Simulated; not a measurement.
Geometry relaxation, with input and output: Al$_{4}$CN$_{4}$ (part 1 of 2)

System: Al$_{4}$CN$_{4}$ (slab, 9 atoms in the cell).
Method: DFT PBE, scalar-relativistic, plane waves, PAW, PAW set soft_1, spin-polarised.

The structure derives from an entry of the Crystallography Open Database. The input holds or restrains some coordinates. Forces given for the steps count only the free coordinates. Figures and captions count atoms from 1; the log counts them from 0 in places.

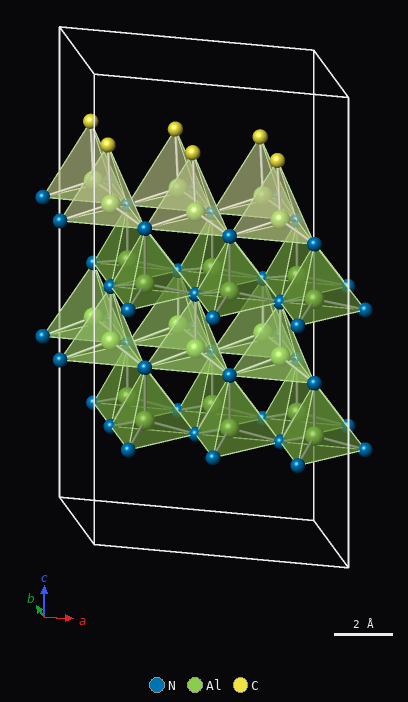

**Figure 1.** The starting structure (polyhedral view of the 3 × 2 repeat of the cell, with the vacuum cut short, seen slightly off an axis; polyhedra are completed across the faces of the cell). An atom can appear more than once, as a periodic image.

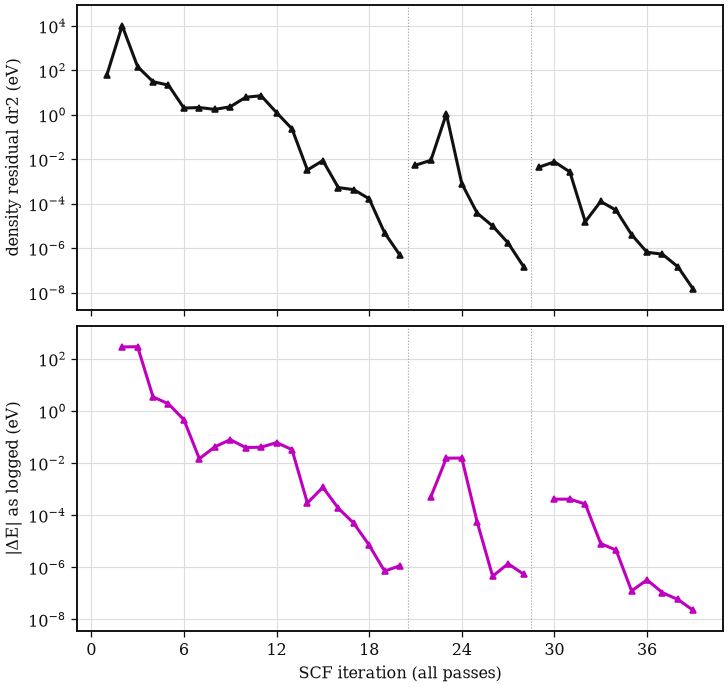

**Figure 2.** Convergence of the self-consistent field: density residual dr2 and size of the energy change against the SCF iteration. The dotted lines part the SCF passes of the relaxation: geometry steps, rejected trials and re-solves on a re-selected basis. The passes take 20, 8 and 11 iterations.

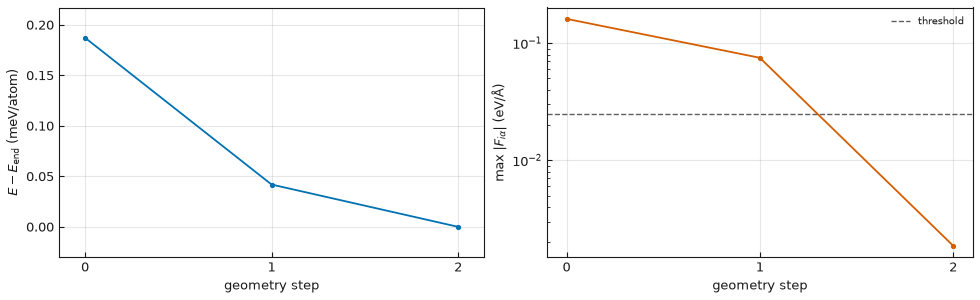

**Figure 3.** Progress of the restrained relaxation, step by step (the first geometry is step 0 here and step 1 in the log).

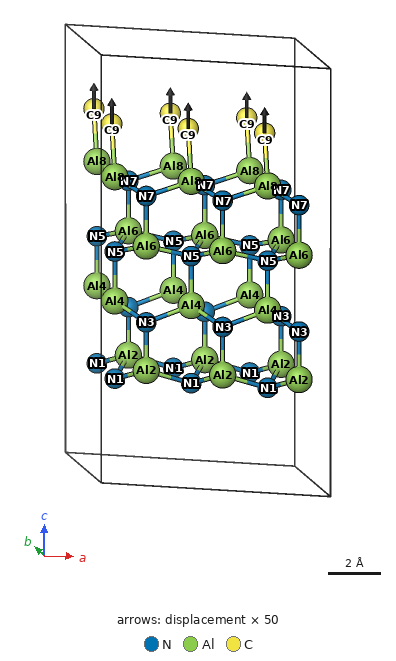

**Figure 4.** The starting structure with the displacements as black arrows, magnified 50 times (ball-and-stick view of the 3 × 2 repeat of the cell, with the vacuum cut short, seen slightly off an axis). After 2 geometry steps the energy has fallen by 0.2 meV per atom. Largest force component: 0.16 eV/Å at the start, 0.0019 eV/Å at the end. The atom that moves furthest is C9 (0.021 Å). Al and N stay in place. The lattice vectors keep their values. Among the contacts that change: Al8–C9 2.071 → 2.091 Å. (Atoms are counted from 1 in the order of the input.)

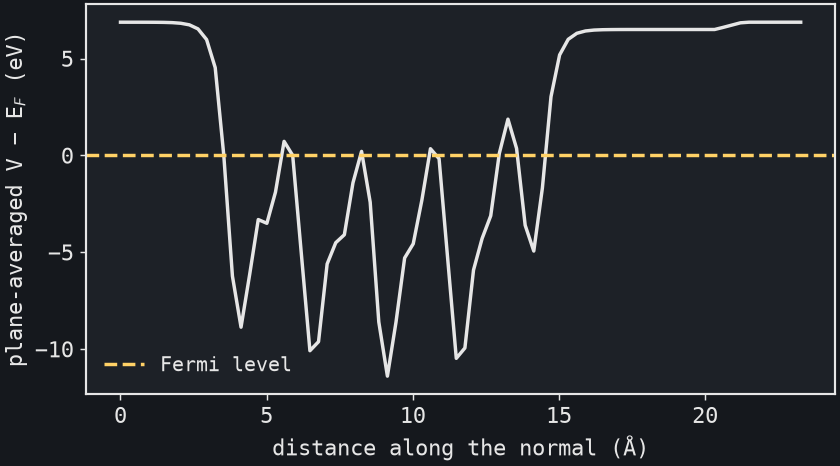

**Figure 5.** Plane average of the electrostatic potential energy of an electron across the cell, from the Fermi level. The vacuum level lies 6.50 eV above the Fermi level on the upper side and 6.88 eV on the lower.

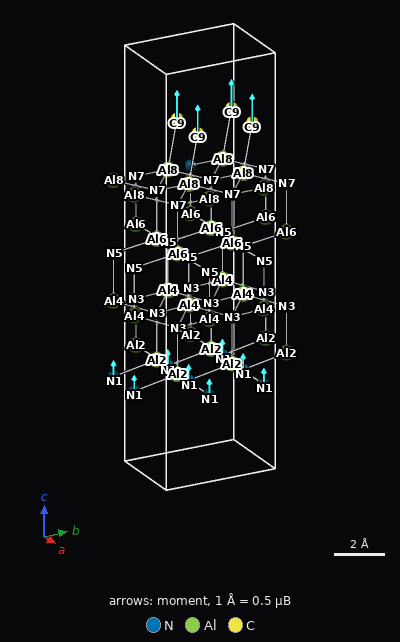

**Figure 6.** Magnetic moments of the sites as teal arrows (ball-and-stick view of the 2 × 2 repeat of the cell, with the vacuum cut short, seen slightly off an axis; neighbours outside the cell are drawn fainter; atoms are numbered from 1 in the order of the input); small moments hardly show. The run is collinear, so the axis drawn is arbitrary. Site moments: C9 (0.63 μB); N1 (0.38 μB); N7 (0.07 μB). They are counted near the atoms and needn't add up to the moment of the cell.

The input that produced these results follows, with the program's output.

## Input file
```yaml
crystal:
  lattice:
    - [3.1297683448, 0.0, 0.0]
    - [-1.5648841724, 2.7104588945, 0.0]
    - [0.0, 0.0, 23.5630947888]
  atoms:
    - { symbol: "N", position: [0.3333333333, 0.6666666667, 0.169756988] }
    - { symbol: Al, position: [0.6666666667, 0.3333333333, 0.1949801069] }
    - { symbol: "N", position: [0.6666666667, 0.3333333333, 0.2762222738] }
    - { symbol: Al, position: [0.3333333333, 0.6666666667, 0.3014453927] }
    - { symbol: "N", position: [0.3333333333, 0.6666666667, 0.3850903298] }
    - { symbol: Al, position: [0.6666666667, 0.3333333333, 0.4057023876] }
    - { symbol: "N", position: [0.6666666667, 0.3333333333, 0.4903901926] }
    - { symbol: Al, position: [0.3333333333, 0.6666666667, 0.5119486594] }
    - { symbol: C, position: [0.3333333333, 0.8333333333, 0.5970162297], spin: 2.0 }
basis:
  ecutwfc: 420
kpoints:
  mp_grid: { grid: [9, 9, 1] }
hamiltonian:
  xc: pbe
  pseudopotentials: { kind: paw, paw: { folder: soft_1 } }
scf:
  occupations: { method: gaussian, width: 0.05 }
output:
  forces: true
  eigenvalues: true
  populations: true
magnetization:
  spin_polarized: true
relax:
  adjacent_minimum: "off"
  f_tol: 0.025
  max_steps: 16
  constraints: [{ sites: [0, 1, 2, 3, 4, 5, 6, 7] }, { sites: [8], fix: xy }]
efield:
  axis: 3
  dipole_correction: true
  ramp_width: 0.04
```

Launch command:
```bash
dft run input.yaml --threads 1 --pin off --max-ram 3072MiB --backend cpu --events-out ev --progress --plain --runs-dir out
```

## Output
```
Engine: dft, aarch64-unknown-linux-gnu
Pseudopotentials: kind: paw
Pseudopotential: N, paw, valence charge 5, recommended cutoff 420 eV (normal), [file]
Pseudopotential: Al, paw, valence charge 3, recommended cutoff 420 eV (normal), [file]
Pseudopotential: C, paw, valence charge 4, recommended cutoff 420 eV (normal), [file]
Functional definition: PBE
  parameter kappa = 0.804
  parameter beta = 0.06672455060314922
  exchange = pbe_x(kappa = kappa, mu = beta*pi^2/3)
  correlation = pbe_c(beta = beta)
Crystal: 9 atoms, lattice volume = 199.888 Å³
Basis set: ecut = 420 eV, 3859 PW (Γ), exchange–correlation on 48×48×320 points (8 copies of the dense FFT grid, shifted against one another)
Bands: 28, of which v1, the nominal top of the filled ones, is band 18 counted from 1 (17 counted from 0)
Symmetry: 1 space group operations
k-points: 41 of 81 (time reversal used)
Non-local potential: N, projectors of the file, l = 0: 2, l = 1: 2, l = 2: 1
Non-local potential: Al, projectors of the file, l = 0: 2, l = 1: 2, l = 2: 1
Non-local potential: C, projectors of the file, l = 0: 2, l = 1: 2, l = 2: 1
PAW form: soft (Blöchl's): semilocal exchange-correlation on the pseudo side does not see the compensation charge
PAW one-centre angular grid: N, 110 points (default); XC on 64 Gauss nodes
PAW one-centre angular grid: Al, 110 points (default); XC on 64 Gauss nodes
PAW one-centre angular grid: C, 110 points (default); XC on 64 Gauss nodes
Initial density: superposition of atomic densities (neutral atoms: chi_scale 0, normalization atom)
Starting moments: Σ|m| = 2 μB on 1 of 9 sites
Initial wavefunctions: pseudopotential atomic-orbital guess
Functional: x = pbe(κ = 0.804, μ = 0.2195149727645171), c = pbe(β = 0.06672455060314922)
SCF iter   1: F=—  HF=-3950.241216 eV  |F-HF|=—  |Δ(HF+E_count)|=         —  Δρ=6.18e-2 (↑6.18e-2 ↓5.93e-2)  dr2=5.93e1  dr2_m=1.31e-1  M=1.877 μB ∫|m|=1.877 μB  β_m=0.30  ethr=3.10e-3  p=0.000 e·Å  D=2.11e-6 V/Å  ΔV_dip=-0.00 eV  dr2_dipole=2.03e1  V_vac-E_F(+/−)=7.67/7.67 eV  ⟨swp⟩=8.8  Hψ=14260  notcnv=0  defer=24
efield: sawtooth ramp at fractional position 0.8634 (placed from the atoms, in the widest stretch of the axis that holds none; the zero of the levels goes with the place), width 0.0400; the density the first Hamiltonian is built on has a dipole p = 0.000 e·Å; the dipole correction subtracts the counter field D = 2.11e-6 V/Å, which shifts the + side's vacuum level by -0.00 eV against the − side's; the planar-averaged density in the ramp window peaks in size at 2.7e-6 e/Å³
preconditioner: auto → none  [insulator: Δε(μ)=0.068 eV  Ē_g=13.257 eV  σ=0.050 eV  W_gap=0.66  n_scr=14 (ndim 8)  ℏωp=15.8 eV  f_vac=0.429  D(μ)=0.45/eV (n_scr^D=4)  ε∞_Penn≈2.4]
SCF iter   2: F=—  HF=-4237.069099 eV  |F-HF|=—  |Δ(HF+E_count)|=    2.87e2  Δρ=1.86e-1 (↑1.67e-1 ↓1.86e-1)  dr2=1.02e4  dr2_m=8.24e-1  M=0.620 μB ∫|m|=0.878 μB  β_m=0.30  ethr=3.10e-3  p=2.011 e·Å  D=1.82e0 V/Å  ΔV_dip=-42.90 eV  dr2_dipole=1.14e4  V_vac-E_F(+/−)=-9.76/33.14 eV  ⟨swp⟩=26.8  Hψ=48633  notcnv=0  defer=418  κ⁻¹=1.0e0(r=1)
preconditioner: auto → LDOS  [metal: Δε(μ)=0.008 eV  Ē_g=11.894 eV  σ=0.050 eV  W_gap=0.09  n_scr=14 (ndim 8)  ℏωp=14.9 eV  f_vac=0.436  D(μ)=9.15/eV (n_scr^D=98)]
spin=Collinear: LDOS preconditioning applied to the charge; magnetization (m = ρ↑ − ρ↓) channel mixes plain (no charge-response kernel on spin).
SCF iter   3: F=—  HF=-3945.048653 eV  |F-HF|=—  |Δ(HF+E_count)|=    2.92e2  Δρ=5.59e-2 (↑5.22e-2 ↓5.59e-2)  dr2=1.45e2  dr2_m=5.64e-2  M=0.618 μB ∫|m|=0.681 μB  β_m=0.30  ethr=3.10e-3  p=0.160 e·Å  D=1.45e-1 V/Å  ΔV_dip=-3.41 eV  dr2_dipole=1.05e2  V_vac-E_F(+/−)=6.59/10.01 eV  ⟨swp⟩=13.2  Hψ=21268  notcnv=0  defer=347  κ⁻¹=1.0e-3(r=2)
SCF iter   4: F=—  HF=-3941.587776 eV  |F-HF|=—  |Δ(HF+E_count)|=    3.46e0  Δρ=2.92e-2 (↑2.92e-2 ↓2.86e-2)  dr2=3.07e1  dr2_m=8.33e-2  M=1.156 μB ∫|m|=1.159 μB  β_m=1.00  ethr=3.10e-3  p=0.017 e·Å  D=1.50e-2 V/Å  ΔV_dip=-0.35 eV  dr2_dipole=1.86e1  V_vac-E_F(+/−)=7.91/8.26 eV  ⟨swp⟩=8.8  Hψ=8165  notcnv=0  defer=288  κ⁻¹=1.0e-4(r=3)
SCF iter   5: F=—  HF=-3939.715335 eV  |F-HF|=—  |Δ(HF+E_count)|=    1.87e0  Δρ=1.51e-2 (↑1.38e-2 ↓1.51e-2)  dr2=2.14e1  dr2_m=1.72e-2  M=1.273 μB ∫|m|=1.276 μB  β_m=1.00  ethr=3.10e-3  p=-0.075 e·Å  D=-6.78e-2 V/Å  ΔV_dip=1.60 eV  dr2_dipole=1.72e1  V_vac-E_F(+/−)=9.25/7.68 eV  ⟨swp⟩=5.6  Hψ=6267  notcnv=0  defer=260  κ⁻¹=1.0e-5(r=4)
SCF iter   6: F=—  HF=-3939.257753 eV  |F-HF|=—  |Δ(HF+E_count)|=   4.58e-1  Δρ=9.22e-3 (↑9.18e-3 ↓9.22e-3)  dr2=1.99e0  dr2_m=8.00e-3  M=1.264 μB ∫|m|=1.268 μB  β_m=1.00  ethr=3.10e-3  p=-0.102 e·Å  D=-9.22e-2 V/Å  ΔV_dip=2.17 eV  dr2_dipole=6.56e-1  V_vac-E_F(+/−)=10.02/7.88 eV  ⟨swp⟩=4.8  Hψ=4034  notcnv=0  defer=296  κ⁻¹=1.0e-5(r=5)
SCF iter   7: F=—  HF=-3939.243152 eV  |F-HF|=—  |Δ(HF+E_count)|=   1.46e-2  Δρ=7.91e-3 (↑7.21e-3 ↓7.91e-3)  dr2=2.11e0  dr2_m=2.81e-3  M=1.284 μB ∫|m|=1.288 μB  β_m=1.20  ethr=3.10e-3  p=-0.114 e·Å  D=-1.03e-1 V/Å  ΔV_dip=2.42 eV  dr2_dipole=8.51e-1  V_vac-E_F(+/−)=10.15/7.77 eV  ⟨swp⟩=2.2  Hψ=3102  notcnv=0  defer=244
Mixer restart at iter 7: flushing history
spin-set hold released at iteration 7 (site moments contracting): the magnetisation degrees of freedom join the quasi-Newton model from the next iteration; the mixer history was flushed
SCF iter   8: F=—  HF=-3939.201462 eV  |F-HF|=—  |Δ(HF+E_count)|=   4.17e-2  Δρ=8.60e-3 (↑4.12e-3 ↓8.60e-3)  dr2=1.74e0  dr2_m=1.69e-2  M=1.462 μB ∫|m|=1.468 μB  β_m=0.51  ethr=3.10e-3  p=-0.063 e·Å  D=-5.74e-2 V/Å  ΔV_dip=1.35 eV  dr2_dipole=8.24e-1  V_vac-E_F(+/−)=9.07/7.74 eV  ⟨swp⟩=1.4  Hψ=2280  notcnv=0  defer=241
density mixer auto → msr1: a metal under ldos (density of states about μ 1.14 of a free-electron gas's, 14 screened modes)
SCF iter   9: F=—  HF=-3939.280416 eV  |F-HF|=—  |Δ(HF+E_count)|=   7.90e-2  Δρ=1.25e-2 (↑2.80e-3 ↓1.25e-2)  dr2=2.28e0  dr2_m=7.90e-2  M=1.977 μB ∫|m|=1.988 μB  β_m=0.82  ethr=3.10e-3  p=0.046 e·Å  D=4.19e-2 V/Å  ΔV_dip=-0.99 eV  dr2_dipole=1.83e0  V_vac-E_F(+/−)=6.62/7.61 eV  ⟨swp⟩=3.4  Hψ=3146  notcnv=0  defer=248
SCF iter  10: F=—  HF=-3939.319806 eV  |F-HF|=—  |Δ(HF+E_count)|=   3.94e-2  Δρ=8.12e-3 (↑6.15e-3 ↓8.12e-3)  dr2=6.11e0  dr2_m=1.56e-2  M=1.957 μB ∫|m|=2.005 μB  β_m=0.91  ethr=3.10e-3  p=0.064 e·Å  D=5.84e-2 V/Å  ΔV_dip=-1.38 eV  dr2_dipole=5.29e0  V_vac-E_F(+/−)=5.64/7.02 eV  ⟨swp⟩=3.9  Hψ=4676  notcnv=0  defer=257  recentre
SCF iter  11: F=—  HF=-3939.360283 eV  |F-HF|=—  |Δ(HF+E_count)|=   4.05e-2  Δρ=9.69e-3 (↑5.79e-3 ↓9.69e-3)  dr2=7.17e0  dr2_m=1.84e-2  M=2.004 μB ∫|m|=2.044 μB  β_m=0.96  ethr=3.10e-3  p=0.067 e·Å  D=6.06e-2 V/Å  ΔV_dip=-1.43 eV  dr2_dipole=6.11e0  V_vac-E_F(+/−)=5.81/7.24 eV  ⟨swp⟩=1.7  Hψ=2483  notcnv=0  defer=249
SCF iter  12: F=—  HF=-3939.299462 eV  |F-HF|=—  |Δ(HF+E_count)|=   6.08e-2  Δρ=6.64e-3 (↑4.91e-3 ↓6.64e-3)  dr2=1.25e0  dr2_m=7.64e-3  M=1.591 μB ∫|m|=1.641 μB  β_m=0.77  ethr=3.10e-3  p=-0.003 e·Å  D=-2.79e-3 V/Å  ΔV_dip=0.07 eV  dr2_dipole=9.74e-1  V_vac-E_F(+/−)=6.75/6.69 eV  ⟨swp⟩=3.5  Hψ=2765  notcnv=0  defer=268
SCF iter  13: F=—  HF=-3939.266683 eV  |F-HF|=—  |Δ(HF+E_count)|=   3.28e-2  Δρ=2.59e-3 (↑1.77e-3 ↓2.59e-3)  dr2=2.34e-1  dr2_m=2.42e-3  M=1.677 μB ∫|m|=1.721 μB  β_m=0.83  ethr=3.10e-3  p=0.005 e·Å  D=4.43e-3 V/Å  ΔV_dip=-0.10 eV  dr2_dipole=1.90e-1  V_vac-E_F(+/−)=6.70/6.81 eV  ⟨swp⟩=2.7  Hψ=3070  notcnv=0  defer=241
SCF iter  14: F=—  HF=-3939.266391 eV  |F-HF|=—  |Δ(HF+E_count)|=   2.92e-4  Δρ=8.50e-4 (↑6.30e-4 ↓8.50e-4)  dr2=3.27e-3  dr2_m=6.28e-4  M=1.741 μB ∫|m|=1.782 μB  β_m=0.82  ethr=6.51e-4  p=0.012 e·Å  D=1.11e-2 V/Å  ΔV_dip=-0.26 eV  dr2_dipole=1.85e-3  V_vac-E_F(+/−)=6.61/6.87 eV  ⟨swp⟩=3.2  Hψ=2643  notcnv=0  defer=248
SCF iter  15: F=—  HF=-3939.267561 eV  |F-HF|=—  |Δ(HF+E_count)|=   1.17e-3  Δρ=4.37e-4 (↑4.37e-4 ↓3.94e-4)  dr2=8.67e-3  dr2_m=8.77e-5  M=1.764 μB ∫|m|=1.808 μB  β_m=0.82  ethr=9.08e-6  p=0.016 e·Å  D=1.41e-2 V/Å  ΔV_dip=-0.33 eV  dr2_dipole=6.27e-3  V_vac-E_F(+/−)=6.53/6.86 eV  ⟨swp⟩=3.2  Hψ=4632  notcnv=0  defer=237
SCF iter  16: F=—  HF=-3939.267745 eV  |F-HF|=—  |Δ(HF+E_count)|=   1.84e-4  Δρ=2.42e-4 (↑2.20e-4 ↓2.42e-4)  dr2=5.29e-4  dr2_m=4.33e-5  M=1.754 μB ∫|m|=1.798 μB  β_m=0.74  ethr=9.08e-6  p=0.016 e·Å  D=1.42e-2 V/Å  ΔV_dip=-0.33 eV  dr2_dipole=1.58e-4  V_vac-E_F(+/−)=6.52/6.85 eV  ⟨swp⟩=2.5  Hψ=3524  notcnv=0  defer=236
SCF iter  17: F=—  HF=-3939.267794 eV  |F-HF|=—  |Δ(HF+E_count)|=   4.90e-5  Δρ=1.49e-4 (↑1.21e-4 ↓1.49e-4)  dr2=4.27e-4  dr2_m=1.81e-5  M=1.748 μB ∫|m|=1.792 μB  β_m=0.73  ethr=1.47e-6  p=0.016 e·Å  D=1.49e-2 V/Å  ΔV_dip=-0.35 eV  dr2_dipole=3.39e-4  V_vac-E_F(+/−)=6.52/6.87 eV  ⟨swp⟩=2.2  Hψ=3386  notcnv=0  defer=236
SCF iter  18: F=—  HF=-3939.267801 eV  |F-HF|=—  |Δ(HF+E_count)|=   7.00e-6  Δρ=8.49e-5 (↑7.23e-5 ↓8.49e-5)  dr2=1.66e-4  dr2_m=5.73e-6  M=1.748 μB ∫|m|=1.792 μB  β_m=0.81  ethr=1.19e-6  p=0.017 e·Å  D=1.52e-2 V/Å  ΔV_dip=-0.36 eV  dr2_dipole=1.30e-4  V_vac-E_F(+/−)=6.51/6.87 eV  ⟨swp⟩=1.3  Hψ=2159  notcnv=0  defer=235
SCF iter  19: F=—  HF=-3939.267801 eV  |F-HF|=—  |Δ(HF+E_count)|=   7.06e-7  Δρ=2.57e-5 (↑2.57e-5 ↓2.21e-5)  dr2=4.88e-6  dr2_m=6.49e-7  M=1.749 μB ∫|m|=1.792 μB  β_m=0.79  ethr=4.34e-8  p=0.017 e·Å  D=1.55e-2 V/Å  ΔV_dip=-0.36 eV  dr2_dipole=2.07e-6  V_vac-E_F(+/−)=6.51/6.87 eV  ⟨swp⟩=28.3  Hψ=25902  notcnv=0
SCF iter  20: F=-3939.267802 eV  HF=-3939.267803 eV  |F-HF|=2.07e-7  |Δ(HF+E_count)|=   1.14e-6  Δρ=1.16e-5 (↑1.16e-5 ↓9.47e-6)  dr2=4.77e-7  dr2_m=1.37e-7  M=1.748 μB ∫|m|=1.792 μB  ethr=1.36e-8  p=0.017 e·Å  D=1.55e-2 V/Å  ΔV_dip=-0.36 eV  dr2_dipole=1.12e-7  V_vac-E_F(+/−)=6.51/6.87 eV  ⟨swp⟩=7.8  Hψ=8673  notcnv=0
SCF 1 converged in 20 iterations: F = -3939.267802 eV  dr2 = 4.77e-7
  greatest PAW one-centre occupation: 0.809 electrons in one spin orbital (limit 2), on the N atom at site 0 (counted from 0), in its partial waves of l = 0
relax step   1: F+E_penalty+E_count = -3939.26780230 eV  Δ(F+E_penalty+E_count) = +0.000e0 eV  max|allowed force component| = 1.614e-1 eV/Å  Δτ_max = 0.0000 Å  (20 SCF iters, dr2 threshold 1.56e-5 eV, accepted)
Initial density: handed on by an earlier stage of this run
Starting moments: Σ|m| = 2 μB on 1 of 9 sites; this step starts from the density that it was given
Initial wavefunctions: those handed on with the density
iter 1 solved again at ethr=1.49e-5 eV; its pass at ethr=3.10e-3 eV (dr2=5.37e-3 eV) is discarded
```

Timing: the PBE relaxation behind this (9 atoms in its input) needed 3.5 min on one thread of Arm Neoverse V2, with a peak memory of 0.65 GiB. The host was shared, and the program was a development build.
